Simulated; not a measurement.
Run report: CsCaF$_{3}$, single-point calculation

The run: single-point calculation of CsCaF$_{3}$ (Pm-3m, 5 atoms in the cell). Method and program: DFT PBE, scalar-relativistic, plane waves, PAW, no spin polarisation.

The structure derives from a Materials Project entry. Figures and captions count atoms from 1; the log counts them from 0 in places.

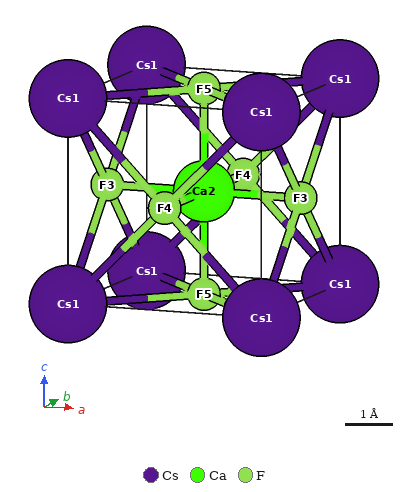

**Figure 1.** The input geometry (ball-and-stick view of the cell of the calculation, seen slightly off an axis; atoms are numbered from 1 in the order of the input).

## Input file
```yaml
crystal:
  lattice:
    - [4.52053103, 0.0, 0.0]
    - [0.0, 4.52053103, 0.0]
    - [0.0, 0.0, 4.52053103]
  atoms:
    - { symbol: Cs, position: [0.0, 0.0, 0.0] }
    - { symbol: Ca, position: [0.5, 0.5, 0.5] }
    - { symbol: F, position: [0.0, 0.5, 0.5] }
    - { symbol: F, position: [0.5, 0.0, 0.5] }
    - { symbol: F, position: [0.5, 0.5, 0.0] }
basis:
  ecutwfc: 420
kpoints:
  mp_grid: { grid: [4, 4, 4] }
hamiltonian:
  xc: pbe
scf:
  occupations: { method: gaussian, width: 0.1 }
output:
  forces: true
  stress: true
  eigenvalues: true
```

Hardware: 8 threads of Arm Neoverse V2, 24 GiB of memory available, shared host.

Run as:
```bash
dft run input.yaml --threads 8 --pin off --max-ram 14336MiB --backend cpu --events-out ev --progress --plain --runs-dir out
```

## What the program printed
```
Engine: dft, aarch64-unknown-linux-gnu
Pseudopotentials: kind: paw
Pseudopotential: Cs, paw, valence charge 9, recommended cutoff 420 eV (normal), Cs.paw
Pseudopotential: Ca, paw, valence charge 10, recommended cutoff 420 eV (normal), Ca.paw
Pseudopotential: F, paw, valence charge 7, recommended cutoff 420 eV (normal), F.paw
Functional definition: PBE
  parameter kappa = 0.804
  parameter beta = 0.06672455060314922
  exchange = pbe_x(kappa = kappa, mu = beta*pi^2/3)
  correlation = pbe_c(beta = beta)
Crystal: 5 atoms, lattice volume = 92.378 Å³
Basis set: ecut = 420 eV, 1839 PW (Γ), exchange–correlation on 64×64×64 points (8 copies of the dense FFT grid, shifted against one another)
Bands: 25, of which v1, the nominal top of the filled ones, is band 20 counted from 1 (19 counted from 0)
Symmetry: 48 space group operations
Space group: Pm-3m (ITA 221), of the structure as read, at distance tolerance 4.5e-5 Å
k-points: 10 of 64
Non-local potential: Cs, projectors of the file, l = 0: 3, l = 1: 2, l = 2: 2, l = 3: 2
Non-local potential: Ca, projectors of the file, l = 0: 3, l = 1: 2, l = 2: 2
Non-local potential: F, projectors of the file, l = 0: 2, l = 1: 2, l = 2: 1
PAW form: soft (Blöchl's): semilocal exchange-correlation on the pseudo side does not see the compensation charge
PAW one-centre angular grid: Cs, 194 points (default); XC on 64 Gauss nodes
PAW one-centre angular grid: Ca, 110 points (default); XC on 64 Gauss nodes
PAW one-centre angular grid: F, 110 points (default); XC on 64 Gauss nodes
Initial density: superposition of atomic densities (neutral atoms: chi_scale 0, normalization atom), corrected by the library's trained network
Initial wavefunctions: pseudopotential atomic-orbital guess
Functional: x = pbe(κ = 0.804, μ = 0.2195149727645171), c = pbe(β = 0.06672455060314922)
SCF iter   1: F=—  HF=-9921.672436 eV  |F-HF|=—  |Δ(HF+E_count)|=         —  Δρ=4.14e-4  dr2=7.81e-5  ethr=1.77e-3  ⟨swp⟩=8.8  Hψ=1351  notcnv=0
preconditioner: auto → Resta (q_TF=auto, 2.373 Å⁻¹)  ε∞=3.0  [insulator: Δε(μ)=7.182 eV  Ē_g=16.786 eV  σ=0.100 eV  W_gap=1.00  n_scr=18 (ndim 8)  ℏωp=23.8 eV  f_vac=0.031  D(μ)=0.00/eV (n_scr^D=0)  ε∞_Penn≈3.0]
SCF iter   2: F=—  HF=-9921.672354 eV  |F-HF|=—  |Δ(HF+E_count)|=   8.19e-5  Δρ=2.52e-4  dr2=2.68e-5  ethr=1.95e-7  ⟨swp⟩=3.1  Hψ=673  notcnv=0
SCF iter   3: F=—  HF=-9921.672476 eV  |F-HF|=—  |Δ(HF+E_count)|=   1.22e-4  Δρ=1.25e-4  dr2=9.60e-6  ethr=6.69e-8  ⟨swp⟩=2.0  Hψ=430  notcnv=0
automatic band count: iteration 3 solves 24 bands in place of 25: the levels show a gap, and the empty bands left out lie too high to hold charge; the band table lists the bands solved (type scf.n_extra_bands for more)
SCF iter   4: F=—  HF=-9921.672490 eV  |F-HF|=—  |Δ(HF+E_count)|=   1.36e-5  Δρ=3.90e-5  dr2=1.18e-6  ethr=2.40e-8  ⟨swp⟩=2.1  Hψ=363  notcnv=0
iter 5 did not close the SCF: its close was put off for the readings that it lacked (scf_convergence_deferred on its scf_iter line)
SCF iter   5: F=-9921.672490 eV  HF=-9921.672490 eV  |F-HF|=9.48e-8  |Δ(HF+E_count)|=   4.61e-7  Δρ=9.14e-6  dr2=4.23e-8  ethr=2.95e-9  ⟨swp⟩=2.0  Hψ=360  notcnv=0
SCF iter   6: F=-9921.672490 eV  HF=-9921.672490 eV  |F-HF|=6.98e-9  |Δ(HF+E_count)|=   1.14e-7  Δρ=3.69e-6  dr2=9.84e-9  ethr=1.06e-10  ⟨swp⟩=2.5  Hψ=925  notcnv=0
SCF 1 converged in 6 iterations: F = -9921.672490 eV  dr2 = 9.84e-9
  greatest PAW one-centre occupation: 0.995 electrons in one spin orbital (limit 2), on the Ca atom at site 1 (counted from 0), in its partial waves of l = 0
```

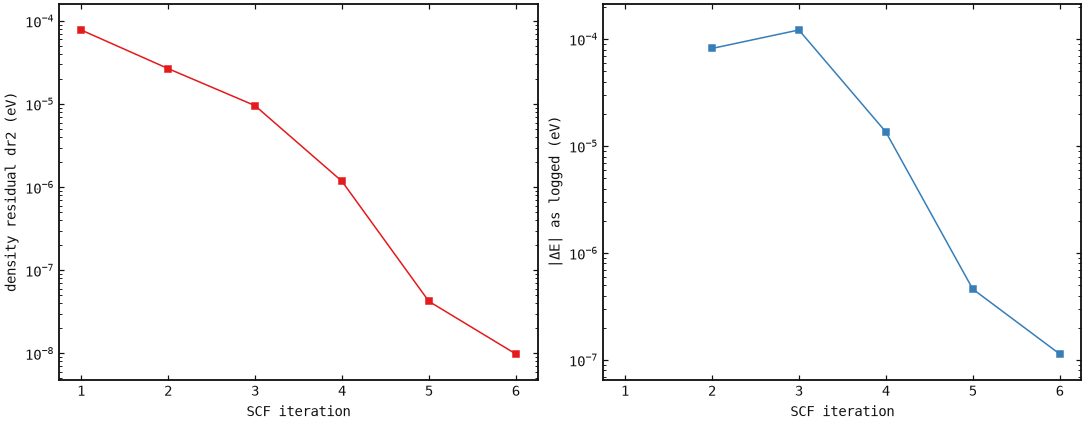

**Figure 2.** Convergence of the self-consistent field: density residual dr2 and size of the energy change against the SCF iteration. The residual falls at every step.

```
SCF converged after 6 iterations
Free energy (F): -9921.672490 eV
Harris-Foulkes:  -9921.672490 eV  (|F-HF|=6.98e-9)
Internal energy: -9921.672490 eV  (E = F + TS)
E sigma→0 (E₀):  -9921.672490 eV
Fermi energy:    6.263223 eV
--- Per-component energies (eV) ---
  E_band       = -250.494693
  E_kinetic    = 1044.570662
  E_local      = -2881.558610  (includes V_loc(G=0)·N_el)
  E_nonlocal   = 313.693289
  E_hartree    = 1082.804380
  E_xc         = -554.892409
  E_vxc        = -609.544003  (∫ρ·V_xc dr)
  E_paw        = -6526.539232  (= ΣΔE_a)
  E_vpaw       = -283.274601  (= ΣTr[D̂ρ^β])
  E_aug_tail   = 0.006240  (compensation charges beyond the density's cutoff)
  E_ewald      = -2399.756811
  E_smearing   = -0.000000  (= −TS)
  E_closure    = 0.000000  (closes the sum)
  Σ components = -9921.672490   (vs F -9921.672490, Δ=0.00e0)
--- Forces (eV/Å), atoms counted from 1 ---
  atom   1  Cs    -0.00000000     0.00000000     0.00000000
  atom   2  Ca     0.00000000    -0.00000000     0.00000000
  atom   3  F      0.00000000     0.00000000     0.00000000
  atom   4  F     -0.00000000    -0.00000000     0.00000000
  atom   5  F      0.00000000     0.00000000    -0.00000000
  max |Σ_I F_I| component: 5.78e-29 eV/Å
--- Stress (GPa, compression-positive) ---
        2.020387      -0.000000      -0.000000
        0.000000       2.020387       0.000000
       -0.000000       0.000000       2.020387
  P = ⅓ Tr σ = 2.0204 GPa (20.204 kbar)
--- Band table (eV; the first three rows and the last of 10) ---
  k-point 0: bands = ["-32.9947", "-16.5578", "-16.3622", "-16.3622", "-14.5759", "-14.1191", "-14.1191", "-14.1191", "-1.5855", "-1.5855", "-1.5855", "2.0544", "2.0544", "2.0544", "2.2936", "2.2936", "2.2936", "2.6441", "2.6441", "2.6441", "9.8519", "10.8617", "10.8617", "11.2424"]
  k-point 1: bands = ["-32.9927", "-16.6895", "-16.4519", "-16.3610", "-14.6036", "-14.1170", "-14.1170", "-13.7560", "-1.6216", "-1.5248", "-1.5248", "1.6926", "1.9858", "1.9858", "2.2190", "2.2498", "2.2498", "2.2772", "2.5527", "2.5527", "10.6485", "11.2883", "11.4307", "11.6802"]
  k-point 2: bands = ["-32.9907", "-16.8700", "-16.4446", "-16.3598", "-14.6308", "-14.1149", "-14.1149", "-13.4371", "-1.6571", "-1.4602", "-1.4602", "1.3030", "1.8684", "1.8684", "2.0017", "2.1471", "2.2875", "2.2875", "2.4287", "2.4287", "11.4569", "11.6718", "11.8304", "12.2799"]
  k-point 9: bands = ["-32.9826", "-16.8399", "-16.8399", "-16.8399", "-14.6140", "-13.4328", "-13.4328", "-13.4328", "-2.0514", "-2.0514", "-2.0514", "0.9800", "1.4329", "1.4329", "2.1928", "2.1928", "2.1928", "2.6730", "2.6730", "2.6730", "11.6523", "11.6523", "11.6523", "12.7993"]
```

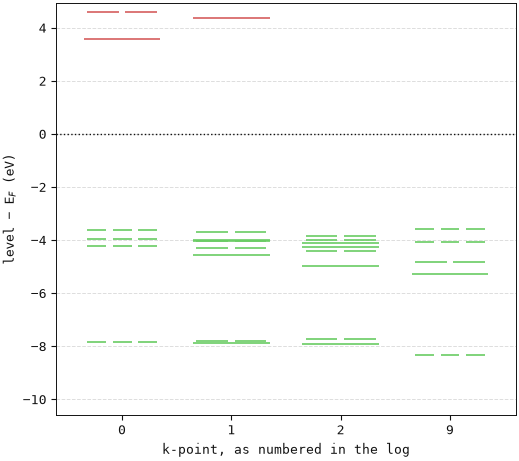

**Figure 3.** Kohn–Sham levels near the Fermi level (dotted) at the few k-points that the log prints; levels within 0.02 eV of each other stand side by side. Among these points the highest filled and lowest empty levels are 7.18 eV apart, which is the gap on the mesh.

## Results in brief

```tsv
quantity	value
outcome	converged
space group (tolerance 0.01 Å)	Pm-3m (221)
electrons treated	40
free energy	−9921.6725 eV
Fermi energy	6.263 eV
gap on the k-point mesh	7.18 eV
pressure	2.02 GPa
largest force (length of the vector)	under 0.001 eV/Å
peak memory	0.41 GiB
```

Timing: the PBE single point behind this (5 atoms in its input) took 0.38 s of wall time on 8 threads of Arm Neoverse V2. The machine was shared, and the program was a development build.
